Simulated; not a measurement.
**Al2O3 (R-3c):Br_O, thermodynamic levels from a 80-atom cell**

Aim: at which Fermi levels does Br_O in Al2O3 (R-3c) change its charge? The model is a cell of 80 host atoms with 1 O taken out and 1 Br put in.

Calculated with an electronic-structure code; place-levels on PBEsol runs: charge-transition levels and formation energies with image-charge correction and potential alignment at the atomic sites; PAW set soft_1.

Experimental background.

“Multi-petahertz electron interference in Cr:Al2O3 solid-state material” (2018, pmc:5906618) quotes from earlier work for Al2O3, alpha (corundum) (high-purity reference sample): band gap (optical band gap of host from absorption) 8.7 eV [literature value quoted for a high-purity sample; optical absorption edge, temperature …].

Report form: the programs' logs are mostly left out.

## (1) The structure

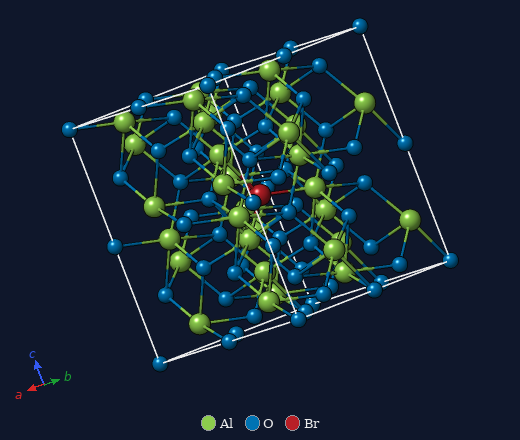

The cell as given, slightly off an axis (aluminium green, oxygen blue, bromine red). Bonds to atoms that aren't drawn are left out. Some periodic images of atoms are drawn too.

The cell holds 80 atoms: 32 Al, 47 O and 1 Br. Its edges and angles: a = 10.278 Å, b = 10.278 Å, c = 10.278 Å, α = 55.3°, β = 55.3°, γ = 55.3°. It derives from Al2O3 (space group R-3c). Nearest the centre at fractional (0.625, 0.278, 0.472): Br49 at 0.00 Å, Al2 at 1.86 Å, Al41 at 1.86 Å, Al53 at 1.97 Å, Al54 at 1.97 Å, O16 at 2.53 Å, O80 at 2.53 Å, O58 at 2.62 Å.

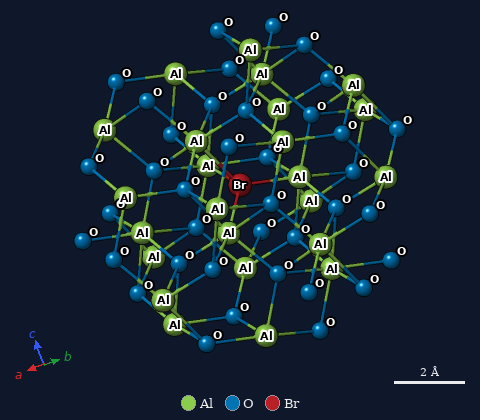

The atoms within 5 Å of the centre.

Screening for the image-charge correction: ε∞ = (3.29, 3.29, 3.26), ε0 = (9.66, 9.66, 11.75), from a response run on this crystal (DFPT, PBEsol) at that run's own cell.

The cell's shortest repeat is 9.5 Å.

## (2) What was run first

A transition level is the Fermi level at which two charge states cost the same, so each charge needs its own total energy, at its own relaxed structure.

Random displacements of about 0.05 Å break the site symmetry at the start, so that the relaxation can reach a distorted minimum if there is one. Forces are taken at one point at (¼, ¼, ¼). The cell holds 1 electron fewer than the neutral one, with a uniform background that keeps it neutral on the whole.

The sampling was tested on the host first: at the k-points planned (1x1x1 shifted 0.25 0.25 0.25) its energy lies 0.004 eV an atom from the dense-mesh value, under the bound of 0.02 eV set for this test; that bounds the host's error, not the defect's.

One of the inputs; charge, spin and start change from state to state.

File qp1.relax/input.yaml:

```yaml
crystal:
  lattice:
    - [4.77330533, 2.75586912, 8.67524507]
    - [-4.77330533, 2.75586912, 8.67524507]
    - [0.0, -5.51173823, 8.67524507]
  atoms:
    - { symbol: Al, position: [0.3239766, 0.3239766, 0.3239766] }
    - { symbol: Al, position: [0.4260234, 0.4260234, 0.4260234] }
[... 8 atom lines left out ...]
    - { symbol: Al, position: [0.3239766, 0.3239766, 0.8239766] }
[... 4 atom lines left out ...]
    - { symbol: O, position: [0.47208415, 0.125, 0.77791585] }
[... 1 atom line left out ...]
    - { symbol: O, position: [0.375, 0.22208415, 0.52791585] }
[... 1 atom line left out ...]
    - { symbol: O, position: [0.27791585, 0.47208415, 0.625] }
[... 5 atom lines left out ...]
    - { symbol: O, position: [0.47208415, 0.625, 0.27791585] }
[... 14 atom lines left out ...]
    - { symbol: Al, position: [0.8239766, 0.3239766, 0.3239766] }
[... 3 atom lines left out ...]
    - { symbol: O, position: [0.72208415, 0.02791585, 0.375] }
    - { symbol: O, position: [0.97208415, 0.125, 0.27791585] }
    - { symbol: O, position: [0.52791585, 0.375, 0.22208415] }
[... 1 atom line left out ...]
    - { symbol: Br, position: [0.625, 0.27791585, 0.47208415] }
    - { symbol: O, position: [0.77791585, 0.47208415, 0.125] }
[... 2 atom lines left out ...]
    - { symbol: Al, position: [0.5739766, 0.0739766, 0.5739766] }
    - { symbol: Al, position: [0.6760234, 0.1760234, 0.6760234] }
[... 2 atom lines left out ...]
    - { symbol: O, position: [0.52791585, 0.375, 0.72208415] }
    - { symbol: O, position: [0.875, 0.22208415, 0.52791585] }
[... 3 atom lines left out ...]
    - { symbol: Al, position: [0.9260234, 0.9260234, 0.4260234] }
[... 2 atom lines left out ...]
    - { symbol: O, position: [0.72208415, 0.52791585, 0.375] }
[... 7 atom lines left out ...]
    - { symbol: Al, position: [0.5739766, 0.5739766, 0.5739766] }
[... 6 atom lines left out ...]
    - { symbol: O, position: [0.77791585, 0.97208415, 0.625] }
  host:
    repeats: [2, 2, 2]
    atoms:
      - { symbol: Al, position: [0.6479532, 0.6479532, 0.6479532] }
      - { symbol: Al, position: [0.8520468, 0.8520468, 0.8520468] }
      # ... 8 more atoms of the perfect host
total_charge: 1
basis:
  ecutwfc: 420
  xc_grid: 2
hamiltonian:
  xc: pbesol
  pseudopotentials: { kind: paw, paw: { folder: soft_1 }, xc_functional: pbe }
kpoints:
  mp_grid: { grid: [1, 1, 1], shift: [0.25, 0.25, 0.25] }
scf:
  occupations: { method: fixed }
  max_iter: 60
output:
  forces: true
  charged_corrections:
    epsilon: [3.29, 3.29, 3.26]
    static_epsilon: [9.66, 9.66, 11.75]
    defect_position: [0.625, 0.277916, 0.472084]
relax:
  f_tol: 0.02
  max_steps: 80
  random_displacement: { amplitude: 0.05, seed: 6537 }
checkpoint:
  write: "../qp1.relax.run"
  compress: false
  write_wavefunctions: true
  write_every: 100000
```

Run with:

```sh
$ dft run input.yaml --threads 4 --pin off --max-ram 7536MiB --backend cpu --events-out ev --progress --plain --runs-dir out
```

The relaxed structure is kept and the sampling changed to a 2×2×2 shifted mesh.

The run of this state that the levels use, under PBEsol:

File qp1.point/input.yaml:

```yaml
crystal:
  checkpoint: "../qp1.relax.run"
  host: checkpoint
total_charge: 1
basis:
  ecutwfc: 420
  xc_grid: 2
hamiltonian:
  xc: pbesol
  pseudopotentials: { kind: paw, paw: { folder: soft_1 }, xc_functional: pbe }
kpoints:
  mp_grid: { grid: [2, 2, 2], shift: [0.5, 0.5, 0.5] }
scf:
  occupations: { method: fermi_dirac, width: 0.01 }
  max_iter: 60
output:
  forces: true
  eigenvalues: true
  charged_corrections:
    epsilon: [3.29, 3.29, 3.26]
    static_epsilon: [9.66, 9.66, 11.75]
    defect_position: [0.625, 0.277916, 0.472084]
  eigenstates: { localisation: true }
  populations: true
  band_densities: [{ bands: [v1, v1] }, { bands: [c1, c1] }]
  write_density: true
  write_potential: true
  volumetric_format: npy
checkpoint:
  read: "../qp1.relax.run"
  write: "../qp1.point.run"
  compress: false
  write_wavefunctions: false
  write_every: 100000
```

Relaxations under PBEsol at one point at (¼, ¼, ¼); times on 4 threads of Intel Xeon Platinum 8259CL at 2.50GHz (Skylake/Cascade Lake), shared host:

| charge | moment (μB) | occupations | outcome | steps | largest displacement against the far atoms (Å) | time |
| --- | --- | --- | --- | --- | --- | --- |
| 0 | 1 | fixed | converged | 6 | 0.42 | 98 s |
| +1 | 0 | fixed | converged | 6 | 0.42 | 52 s |

Single points under PBEsol at a 2×2×2 shifted mesh; times on 4 threads of Intel Xeon Platinum 8259CL at 2.50GHz (Skylake/Cascade Lake), shared host:

| charge | moment (μB) | occupations | outcome | time |
| --- | --- | --- | --- | --- |
| 0 | 1 | fermi-dirac | converged | 2.7 min |
| +1 | 0 | fermi-dirac | converged | 60 s |

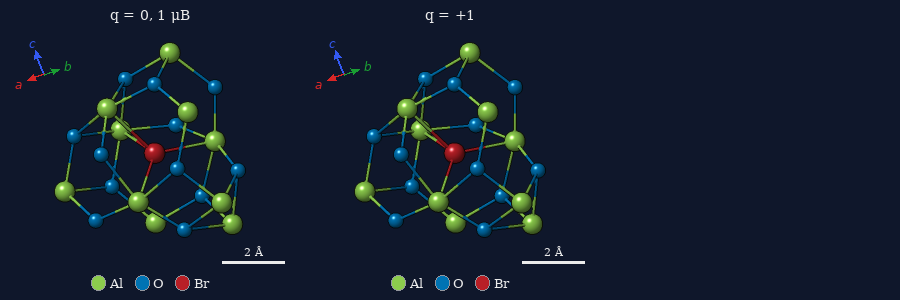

The structures near the centre after relaxation with PBEsol, by charge.

Distances (Å) from Br49 to the nearest atoms after relaxation with PBEsol:

| charge | moment (μB) | 1. | 2. | 3. | 4. | 5. | 6. |
| --- | --- | --- | --- | --- | --- | --- | --- |
| 0 | 1 | Al 2.20 | Al 2.20 | Al 2.31 | Al 2.32 | O 2.70 | O 2.70 |
| +1 | 0 | Al 2.19 | Al 2.19 | Al 2.31 | Al 2.31 | O 2.70 | O 2.70 |

## (3) Placing the levels, PBEsol

A charged cell interacts with its images and the background, and its potential has another zero than the host's. place-levels removes the first by a point-charge model, screened by the static dielectric constant since the ions have relaxed around the charge, and the second by comparing potentials at atoms far from the defect.

The host is a run of the defect-free crystal in the same cutoffs, grids and k-points, so that basis and sampling errors cancel in part in the differences. The host is run in a cell of 10 atoms on a matching mesh. Its band edges are searched through the zone by a band path, so the gap is smaller than, or equal to, that on the mesh. Chemical potentials are energies per atom of O (O2 molecule) and Br (solid Br2 (Cmce)), run with the same functional and cutoff.

File levels.point.yaml:

```yaml
host:
  run: host.point.run
states: [q0_M1.point.run, qp1.point.run]
geometry_from:
  q0_M1.point.run: q0_M1.relax.run
  qp1.point.run: qp1.relax.run
  host.point.run: host.relax.run
chemical_potentials:
  O:
    energy: -558.291301
    dataset: <sha256 of the dataset>
  Br:
    energy: -2736.484622
    dataset: "<sha256 of the dataset>"
epsilon: [3.29, 3.29, 3.26]
static_epsilon: [9.66, 9.66, 11.75]
vertical:
  - { from: qp1.point.run, to: qp1.point_neutral.run }
```

Run with:

```sh
$ dft place-levels levels.point.yaml -- --threads 4 --pin off --max-ram 7536MiB
```

Run time: 0.37 s. Hardware: 4 threads of Intel Xeon Platinum 8259CL at 2.50GHz (Skylake/Cascade Lake), shared host.

Levels between the charges placed, in eV above the valence top:

|  | gap (eV) | (+1/0) |
| --- | --- | --- |
| PBEsol | 6.04 | 6.06 |

Corrections by state:

| charge | moment (μB) | image terms and alignment (eV) | band filling (eV) | ε used | over the lowest of its charge, as the program ranks them, band filling apart (eV) |
| --- | --- | --- | --- | --- | --- |
| +1 | 0.0 | 0.475 | - | principal values (9.66, 9.66, 11.75) | 0.000 |
| 0 | 1.0 | 0.000 | -0.747 | - | 0.000 |

The charged structures listed were also run neutral, and place-levels reads from each pair, by the potential or the spins, how wide the charge is by which they differ; that can be the carrier of either run.

| charge | rms radius (Å) | spread where it is widest against the cell (Å) | wide from (Å) | reading |
| --- | --- | --- | --- | --- |
| +1 | 6.1 | 3.81 | 1.36 | wide |

The neutral runs of these pairs need not share the spin of the lowest neutral state, and very wide values only mean spread over the cell.

From the program's caveats on the states, each cut to its opening words:

- charge +1: it parts from the run at its places by a charge that spreads by about 3.8 Å along one vector (1.4 Å or more is wide), by its potential at epsilon [3.29, 3.29, [...]
- charge +1: its displacements don't fall off away from the defect: farther atoms stand 0.016 Å off the host's places
- charge 0 (1 μB): a band-filling correction moves a carrier to the host's band edge, which changes its energy by -0.747 eV
- charge 0 (1 μB): its displacements don't fall off away from the defect: farther atoms stand 0.017 Å off the host's places
- charge 0 (1 μB): its moments are held at its close (magnetization.spin_locking), by a field of 0.426 eV a Bohr magneton, and its energy and levels are of the state that this [...]

The host's formation energy from the elements is -3.093 eV per atom; it sets how far the chemical potentials can move.

Limit set by the element alone; other compounds of these elements are not counted. Chemical potentials from the elements' reference states: Al 0.00 eV, O -5.15 eV, Br 0.00 eV. Formation energy by charge state (Al-rich; gap 6.04 eV):

| charge | at valence top (eV) | at conduction bottom (eV) | correction included (eV) |
| --- | --- | --- | --- |
| +1 | 0.52 | 6.55 | 0.47 |
| 0 | 6.58 | 6.58 | -0.75 |

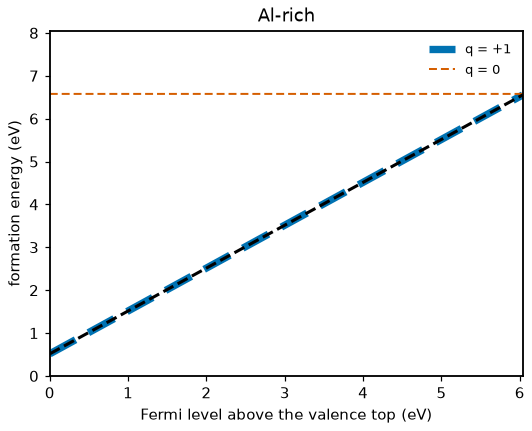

Formation energy against Fermi level; the thick line follows the lowest charge state.

Limit set by the element alone; other compounds of these elements are not counted. Chemical potentials from the elements' reference states: O 0.00 eV, Al -7.73 eV, Br 0.00 eV. Formation energies (O-rich), with the Fermi level at the valence top and at the conduction bottom (gap 6.04 eV):

| charge | at valence top (eV) | at conduction bottom (eV) | correction included (eV) |
| --- | --- | --- | --- |
| +1 | 5.67 | 11.71 | 0.47 |
| 0 | 11.73 | 11.73 | -0.75 |

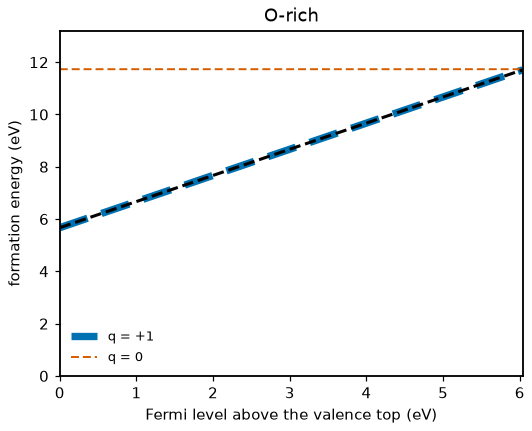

Formation energy against Fermi level; the thick line follows the lowest charge state.

Charge transition levels, in eV, zero at the valence-band top of the host:

|  | conduction bottom | valence top |
| --- | --- | --- |
| Br_O | 6.04 | 0.00 |

|  | level | energy (eV) |
| --- | --- | --- |
| Br_O | (+1/0) | 6.06 |

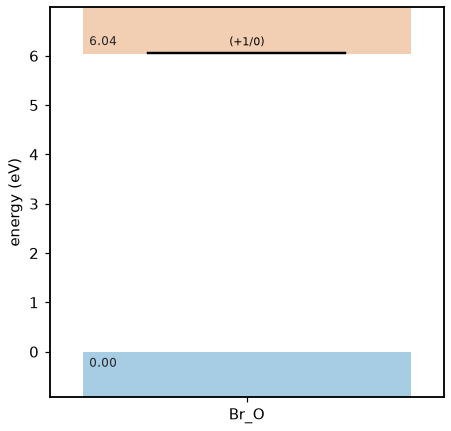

Charge transition levels. Shaded: valence and conduction bands.

## (4) The same at the relaxations' own k-points

The relaxations' own energies give the levels at their sampling, for comparison.

File levels.relax_mesh.yaml:

```yaml
host:
  run: host.relax.run
states: [q0_M1.relax.run, qp1.relax.run]
chemical_potentials:
  O:
    energy: -558.291301
    dataset: <sha256 of the dataset>
  Br:
    energy: -2736.484622
    dataset: "<sha256 of the dataset>"
```

Run with:

```sh
$ dft place-levels levels.relax_mesh.yaml -- --threads 4 --pin off --max-ram 7536MiB
```

The job ended after 0.18 s (4 threads).

Levels between neighbouring charges, in eV above the valence top:

|  | gap (eV) | (+1/0) |
| --- | --- | --- |
| one point at (¼, ¼, ¼) | 6.04 | 6.06 |
| a 2×2×2 shifted mesh | 6.04 | 6.06 |

Going from one point at (¼, ¼, ¼) to a 2×2×2 shifted mesh moves formation energies against the elements by up to 0.02 eV; band-filling terms, which differ between samplings, are in these energies.

## (5) A changed set-up

In this try the input is made faulty on purpose, to show what that does.

A choice is tested by changing it alone.

levels.try1.yaml is levels.point.yaml with these lines changed:

```diff
-epsilon: [3.29, 3.29, 3.26]
-static_epsilon: [9.66, 9.66, 11.75]
+epsilon: 1.0001
+static_epsilon: 1.0001
```

Run with:

```sh
$ dft place-levels levels.try1.yaml -- --threads 4 --pin off --max-ram 7536MiB
```

The job ended after 0.44 s (4 threads of Intel Xeon Platinum 8259CL at 2.50GHz (Skylake/Cascade Lake), shared host).

The change: no screening of the image charge.

Levels in eV above the valence top; the changed ones are not the defect's:

|  | gap (eV) | (+1/0) |
| --- | --- | --- |
| changed | 6.04 | 5.39 |
| as set up | 6.04 | 6.06 |

The largest shift is 0.67 eV, band-filling terms included.

## (6) Outcome

| Property | Result |
| --- | --- |
| gap of the host | 6.04 eV (PBEsol) |
| level (plus 1/0) | 6.06 eV above the valence top, past the conduction bottom (6.81 eV above the valence top without the band-filling term) |
| lowest of the charges placed, just above the valence top (0.02 eV) | +1 |
| lowest of the charges placed, just below the conduction bottom (0.02 eV) | +1 |
| lowest formation energy at mid-gap of the charges run, Al-rich | 3.53 eV |
| lowest formation energy at mid-gap of the charges run, O-rich | 8.69 eV |

What this shows: Of the charges placed (0 and +1), +1 is the lowest from 0.02 eV above the valence top to 0.02 eV below the conduction bottom, a gap of 6.04 eV. Charges above +1 and below 0 were not placed, so these runs say nothing of levels that involve them. States placed: +1 at 0 μB; 0 at 1 μB. Other spin states or structures, where not listed, weren't placed. The program finds carriers beyond a band edge of the host and adds a band-filling term at charge 0 (-0.75 eV); steps to such a charge show no bound level, and a defect level inside a band would be read the same way. Br is taken at its element; compounds, which aren't counted here, bound the chemical potentials and would shift these formation energies. Going from one point at (¼, ¼, ¼) to a 2×2×2 shifted mesh moves formation energies against the elements by up to 0.02 eV; band-filling terms, which differ between samplings, are in these energies. What this leaves open: PBEsol makes the gap too small and tends to spread out bound carriers; where a gas molecule sets a chemical potential or the host's formation energy, its binding is uncorrected.

Comparison with the measured values:

| quantity | measured | PBEsol |
| --- | --- | --- |
| band gap (least gap of the host; the measured gap is an optical one, which needn't be the least gap) (eV) | 8.7 | 6.04 (-2.66 eV) |

Measured values from pmc:5906618 (2018).

How well it matches: The band gap is off by -2.66 eV: a clear miss. Local and semilocal functionals usually give gaps below the measured ones. An optical gap can lie under the band gap by the exciton's binding. Zero-point and thermal motion shift the measured gap.

[Logs are printed without paths, hosts, clocks, repeated set-up lines and the standing remarks that a program may print on its own settings, such as how far it seeks lower states.]

[Hosts, paths, dates, database ids (printed as entryN), source tags and the programs' standing remarks are cut or masked in the printed files.]

[Where a table of states has a column of steps, it counts the stored structures, which are thinned; the runs took as many ionic steps or more.]

[A defect's name tells the site on which it was built; relaxed atoms can leave that site.]

[For some hosts the program warned that the k-mesh of the response run may be too coarse for force constants and the static dielectric constant; such warnings are not shown here.]
